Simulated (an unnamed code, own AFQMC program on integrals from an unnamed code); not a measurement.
# CH₂B (doublet): quantum Monte Carlo beside coupled cluster at distance B1–C2 = 1.642 Å, cc-pVDZ

How near does AFQMC come to the top of the ladder for CH₂B (doublet)?

The runs use the unnamed code, Gaussian basis, and an in-house AFQMC program on its integrals; all values are calculated; cc-pVDZ, frozen cores.

The runs, in order: PBE (unrestricted); r2SCAN (unrestricted); PBE0 (unrestricted); B3LYP (unrestricted); wB97M-V (unrestricted); B2PLYP (unrestricted); CCSD(T) on UHF; CCSDT(Q) on UHF; Phaseless AFQMC, CISD trial on UHF; Phaseless AFQMC, single-determinant trial on UHF; Free-projection AFQMC, CISD trial on UHF.

## 1. The geometry

The geometry derives from a PBE0/def2-TZVP stationary point (not a proven minimum). One bond is set to the value named and the two fragments are kept rigid.

4 atoms, charge 0, spin multiplicity 2.

Atoms are counted from 1 here; the program's logs count them from 0.

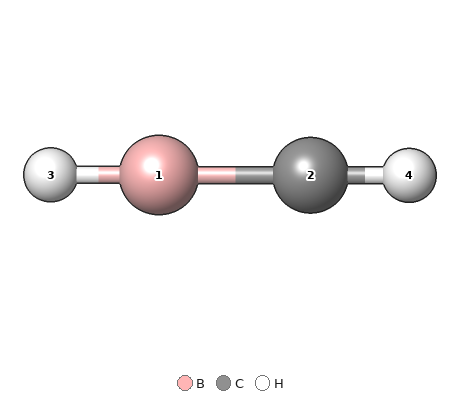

The geometry (boron pink, carbon grey, hydrogen white); atoms are numbered from 1 in the order of the file.

Coordinates:

| atom | x (Å) | y (Å) | z (Å) |
| --- | --- | --- | --- |
| B1 | 0.0000 | 0.0000 | 0.7953 |
| C2 | 0.0000 | 0.0000 | -0.8467 |
| H3 | 0.0000 | 0.0000 | 1.9677 |
| H4 | 0.0000 | 0.0000 | -1.9163 |

## 2. PBE (unrestricted)

in.yaml reads:

```yaml
crystal:
  periodic: [false, false, false]
  atoms:
    - {symbol: B, position_ang: [0.000000, 0.000000, 0.795288]}
    - {symbol: C, position_ang: [0.000000, 0.000000, -0.846712]}
    - {symbol: H, position_ang: [0.000000, 0.000000, 1.967748]}
    - {symbol: H, position_ang: [0.000000, 0.000000, -1.916324]}
basis:
  gaussian: {orbitals: cc-pVDZ}
magnetization: {spin_polarized: true, initial_magnetization: 1}
hamiltonian: {xc: {name: PBE}}
output: {orbitals: {seedname: orbitals}}
```

On the command line:

```sh
$ dft run in.yaml --threads 1 --pin off --events-out ev --progress --plain --max-ram 1382MiB
```

Standard output:

```text
Functional definition: PBE
  name "PBE"
  cite "Perdew, Burke & Ernzerhof, Phys. Rev. Lett. 77, 3865 (1996) doi:10.1103/PhysRevLett.77.3865"
  parent pbe
  parameter kappa = 0.804
  parameter beta = 0.06672455060314922
  exchange = pbe_x(kappa = kappa, mu = beta*pi^2/3)
  correlation = pbe_c(beta = beta)
450 factors; their error is unknown
mean field evaluation 1: about -1734.0234 eV, gradient 2.6e1 eV
mean field evaluation 2: about -1707.6718 eV, gradient 5.7e1 eV
mean field evaluation 4: about -1737.8749 eV, gradient 2.9e0 eV
mean field evaluation 8: about -1737.9144 eV, gradient 9.0e-2 eV
mean field evaluation 16: about -1737.9146 eV, gradient 1.7e-5 eV
mean field evaluation 32: about -1737.9146 eV, gradient 1.7e-5 eV
mean field -1737.91463385 eV, -63.8671847931 hartree, gradient 1.7e-5 eV, S^2 0.758655; 3 other end points of the search recorded, 0 dependent functions left out
reference -1737.91466074 eV, -63.8671857813 hartree; 7, 6 occupied and 31, 32 virtual orbitals, 450 factors
Total energy: -1737.91466074 eV, -63.8671857813 hartree
```

It took 1.2 s on 1 thread of Intel Xeon Platinum 8259CL at 2.50GHz (Skylake/Cascade Lake), shared host.

From the report: ⟨S²⟩ of the determinant 0.759 (pure doublet: 0.75).

## 3. r2SCAN (unrestricted)

in.yaml, as its differences from that of step 2:

```diff
@@ -10,3 +10,2 @@
 magnetization: {spin_polarized: true, initial_magnetization: 1}
-hamiltonian: {xc: {name: PBE}}
-output: {orbitals: {seedname: orbitals}}
+hamiltonian: {xc: {name: r2SCAN}}
```

The command is unchanged.

Standard output:

```text
Functional definition: r2SCAN
  name "r2SCAN"
  cite "Furness, Kaplan, Ning, Perdew & Sun, J. Phys. Chem. Lett. 11, 8208 (2020) doi:10.1021/acs.jpclett.0c02405"
  cite "Furness, Kaplan, Ning, Perdew & Sun, J. Phys. Chem. Lett. 11, 9248 (2020) doi:10.1021/acs.jpclett.0c03077"
  parent r2scan
  parameter k0 = 0.174
  parameter k1 = 0.065
  parameter a1 = 4.9479
  exchange = r2scan_x(k0 = k0, k1 = k1, a1 = a1)
  correlation = r2scan_c
450 factors; their error is unknown
mean field evaluation 1: about -1736.3709 eV, gradient 2.3e1 eV
mean field evaluation 2: about -1716.3457 eV, gradient 5.2e1 eV
mean field evaluation 4: about -1739.3997 eV, gradient 1.9e0 eV
mean field evaluation 8: about -1739.4290 eV, gradient 1.4e-1 eV
mean field evaluation 16: about -1739.4174 eV, gradient 1.5e-3 eV
mean field evaluation 32: about -1739.2960 eV, gradient 4.1e0 eV
mean field -1739.41741920 eV, -63.9224111362 hartree, gradient 3.7e-5 eV, S^2 0.806556; 4 other end points of the search recorded, 0 dependent functions left out
reference -1739.41742761 eV, -63.9224114451 hartree; 7, 6 occupied and 31, 32 virtual orbitals, 450 factors
Total energy: -1739.41742761 eV, -63.9224114451 hartree
```

It took 2.9 s on 1 thread of Intel Xeon Platinum 8259CL at 2.50GHz (Skylake/Cascade Lake), shared host.

From the report: ⟨S²⟩ of the determinant 0.807 (pure doublet: 0.75).

## 4. PBE0 (unrestricted)

in.yaml, as its differences from that of step 3:

```diff
@@ -10,2 +10,3 @@
 magnetization: {spin_polarized: true, initial_magnetization: 1}
-hamiltonian: {xc: {name: r2SCAN}}
+hamiltonian: {xc: {name: PBE0}}
+output: {orbitals: {seedname: orbitals}}
```

Same command.

Standard output:

```text
Functional definition: PBE0
  name "PBE0"
  cite "Adamo & Barone, J. Chem. Phys. 110, 6158 (1999) doi:10.1063/1.478522"
  cite "Perdew, Burke & Ernzerhof, Phys. Rev. Lett. 77, 3865 (1996) doi:10.1103/PhysRevLett.77.3865"
  parent pbe
  parameter a = 0.25
  parameter kappa = 0.804
  parameter beta = 0.06672455060314922
  exchange = (1 - a)*pbe_x(kappa = kappa, mu = beta*pi^2/3) + a*exact_x
  correlation = pbe_c(beta = beta)
354 factors; integrals over basis functions are off by at most 1.1e-3 eV
mean field evaluation 1: about -1735.5809 eV, gradient 2.0e1 eV
mean field evaluation 2: about -1724.7343 eV, gradient 4.3e1 eV
mean field evaluation 4: about -1738.0687 eV, gradient 1.0e0 eV
mean field evaluation 8: about -1738.0796 eV, gradient 1.1e-1 eV
mean field evaluation 16: about -1738.0827 eV, gradient 4.1e-5 eV
mean field -1738.08271832 eV, -63.8733617834 hartree, gradient 4.1e-5 eV, S^2 0.785440; 2 other end points of the search recorded, 0 dependent functions left out
reference -1738.08273859 eV, -63.8733625285 hartree; 7, 6 occupied and 31, 32 virtual orbitals, 354 factors
Total energy: -1738.08273859 eV, -63.8733625285 hartree
```

Wall time 0.96 s (1 thread of Intel Xeon Platinum 8259CL at 2.50GHz (Skylake/Cascade Lake), shared host).

From the report: ⟨S²⟩ of the determinant 0.785 (pure doublet: 0.75).

## 5. B3LYP (unrestricted)

in.yaml, as its differences from that of step 4:

```diff
@@ -10,3 +10,2 @@
 magnetization: {spin_polarized: true, initial_magnetization: 1}
-hamiltonian: {xc: {name: PBE0}}
-output: {orbitals: {seedname: orbitals}}
+hamiltonian: {xc: {name: B3LYP}}
```

The command is unchanged.

Standard output, shortened:

```text
Functional definition: B3LYP
  name "B3LYP"
  cite "Stephens, Devlin, Chabalowski & Frisch, J. Phys. Chem. 98, 11623 (1994) doi:10.1021/j100096a001"
  cite "Becke, Phys. Rev. A 38, 3098 (1988) doi:10.1103/PhysRevA.38.3098"
  cite "Lee, Yang & Parr, Phys. Rev. B 37, 785 (1988) doi:10.1103/PhysRevB.37.785"
  cite "Vosko, Wilk & Nusair, Can. J. Phys. 58, 1200 (1980) doi:10.1139/p80-159"
[...]
354 factors; integrals over basis functions are off by at most 1.1e-3 eV
[...]
mean field -1740.72561229 eV, -63.9704863455 hartree, gradient 3.4e-5 eV, S^2 0.768308; 2 other end points of the search recorded, 0 dependent functions left out
reference -1740.72579622 eV, -63.9704931048 hartree; 7, 6 occupied and 31, 32 virtual orbitals, 354 factors
Total energy: -1740.72579622 eV, -63.9704931048 hartree
```

Wall time 0.94 s (1 thread of Intel Xeon Platinum 8259CL at 2.50GHz (Skylake/Cascade Lake), shared host).

From the report: ⟨S²⟩ of the determinant 0.768 (pure doublet: 0.75).

## 6. wB97M-V (unrestricted)

in.yaml, as its differences from that of step 5:

```diff
@@ -10,2 +10,3 @@
 magnetization: {spin_polarized: true, initial_magnetization: 1}
-hamiltonian: {xc: {name: B3LYP}}
+hamiltonian: {xc: {name: wB97M-V}}
+output: {orbitals: {seedname: orbitals}}
```

Same command.

Standard output, shortened:

```text
Functional definition: wB97M-V
  name "wB97M-V"
  cite "Mardirossian & Head-Gordon, J. Chem. Phys. 144, 214110 (2016) doi:10.1063/1.4952647"
  cite "Becke, J. Chem. Phys. 107, 8554 (1997) doi:10.1063/1.475007"
  cite "Vydrov & Van Voorhis, J. Chem. Phys. 133, 244103 (2010) doi:10.1063/1.3521275"
  # Of w^i u^j: cxij and so on, Table III.
[...]
  gx(w, u) = 1 - cx + cx01*u + cx10*w
  gss(w, u) = css00 + css04*u^4 + css10*w + css20*w^2 + css43*w^4*u^3
  gos(w, u) = cos00 + cos10*w + (cos20 + cos21*u)*w^2 + (cos60 + cos61*u)*w^6
[...]
      + integral(e_c_pw_mod_opposite_spin*gos(b97_w_opposite, b97_u_opposite)) + vv10(b, c)
354 factors; integrals over basis functions are off by at most 1.1e-3 eV
125 factors; integrals over basis functions are off by at most 2.8e-5 eV
[...]
mean field -1739.46650890 eV, -63.9242151494 hartree, gradient 3.2e-5 eV, S^2 0.767290; 2 other end points of the search recorded, 0 dependent functions left out
reference -1739.46653944 eV, -63.9242162717 hartree; 7, 6 occupied and 31, 32 virtual orbitals, 354 factors
Total energy: -1739.46653944 eV, -63.9242162717 hartree
```

Wall time 2.6 s (1 thread of Intel Xeon Platinum 8259CL at 2.50GHz (Skylake/Cascade Lake), shared host).

From the report: ⟨S²⟩ of the determinant 0.767 (pure doublet: 0.75).

## 7. B2PLYP (unrestricted)

in.yaml, as its differences from that of step 6:

```diff
@@ -10,3 +10,3 @@
 magnetization: {spin_polarized: true, initial_magnetization: 1}
-hamiltonian: {xc: {name: wB97M-V}}
-output: {orbitals: {seedname: orbitals}}
+hamiltonian: {xc: {name: B2PLYP}}
+correlation: {electrons: outside_noble_gas}
```

The command is unchanged.

Standard output, shortened:

```text
Functional definition: B2PLYP
  name "B2PLYP"
  cite "Grimme, J. Chem. Phys. 124, 034108 (2006) doi:10.1063/1.2148954"
  cite "Becke, Phys. Rev. A 38, 3098 (1988) doi:10.1103/PhysRevA.38.3098"
  cite "Lee, Yang & Parr, Phys. Rev. B 37, 785 (1988) doi:10.1103/PhysRevB.37.785"
[...]
354 factors; integrals over basis functions are off by at most 1.1e-3 eV
[...]
mean field -1736.64697442 eV, -63.8205991682 hartree, gradient 9.3e-6 eV, S^2 0.970567; 2 other end points of the search recorded, 0 dependent functions left out
2 core orbitals not correlated: weight in the atoms' cores, before any rotation towards them, 1.000 or more for the frozen orbitals, at most 0.000 for the correlated occupied ones
reference -1736.64709325 eV, -63.8206035354 hartree; 5, 4 occupied and 31, 32 virtual orbitals, 354 factors
second order -6.45868527 eV of doubles, -0.00000000 eV of singles
Total energy: -1738.39093828 eV, -63.8846886580 hartree
```

It took 1.2 s on 1 thread of Intel Xeon Platinum 8259CL at 2.50GHz (Skylake/Cascade Lake), shared host.

From the report: ⟨S²⟩ of the determinant 0.971 (pure doublet: 0.75).

## 8. CCSD(T) on UHF

in.yaml, as its differences from that of step 7:

```diff
@@ -10,3 +10,2 @@
 magnetization: {spin_polarized: true, initial_magnetization: 1}
-hamiltonian: {xc: {name: B2PLYP}}
-correlation: {electrons: outside_noble_gas}
+correlation: {method: ccsd_t, electrons: outside_noble_gas, hamiltonian_folder: ham}
```

Same command.

Standard output, shortened:

```text
Functional definition: HF
  name "HF"
  cite "Fock, Z. Phys. 61, 126 (1930) doi:10.1007/BF01340294"
  parent pbe
[...]
354 factors; integrals over basis functions are off by at most 1.1e-3 eV
[...]
mean field -1729.35936127 eV, -63.5527843249 hartree, gradient 1.5e-6 eV, S^2 1.363892; 8 other end points of the search recorded, 0 dependent functions left out
determinant -1729.35936127 eV, -63.5527843249 hartree, with singles and doubles -1735.01109565 eV, -63.7604817325 hartree
determinant -1728.88105509 eV, -63.5352068970 hartree, with singles and doubles -1734.97469483 eV, -63.7591440271 hartree
determinant -1727.05573351 eV, -63.4681275661 hartree, with singles and doubles -1732.07941772 eV, -63.6527445556 hartree
determinant -1729.35936127 eV, -63.5527843249 hartree, with singles and doubles -1735.03375537 eV, -63.7613144618 hartree
determinant -1728.88105509 eV, -63.5352068970 hartree, with singles and doubles -1735.00507691 eV, -63.7602605479 hartree
determinant -1728.81518697 eV, -63.5327862880 hartree, with singles and doubles -1735.02938169 eV, -63.7611537319 hartree
determinant -1728.81518697 eV, -63.5327862880 hartree, with singles and doubles -1735.03316664 eV, -63.7612928263 hartree
2 core orbitals not correlated: weight in the atoms' cores, before any rotation towards them, 1.000 or more for the frozen orbitals, at most 0.000 for the correlated occupied ones
reference -1729.35936127 eV, -63.5527843249 hartree; 5, 4 occupied and 31, 32 virtual orbitals, 354 factors
second order -4.28772003 eV of doubles, -0.00000000 eV of singles
cycle   1  -5.67439287 eV  change    1.2e-6 eV  update   2.3e-6
perturbative correction -0.25552621 eV, -0.0093904150 hartree
Total energy: -1735.28928035 eV, -63.7707048316 hartree
```

It took 3.8 s on 1 thread of Intel Xeon Platinum 8259CL at 2.50GHz (Skylake/Cascade Lake), shared host.

From the report: ⟨S²⟩ of the determinant 1.364 (pure doublet: 0.75); correlation -5.9299 eV; T1 0.094; largest double amplitude 0.18. The determinant is far from a pure spin state, so its energy mixes those of several spin states (harmless only where they are near-degenerate, as at dissociation).

This run also writes the integrals to the folder ham.

(Continued in part 2 of 2.)
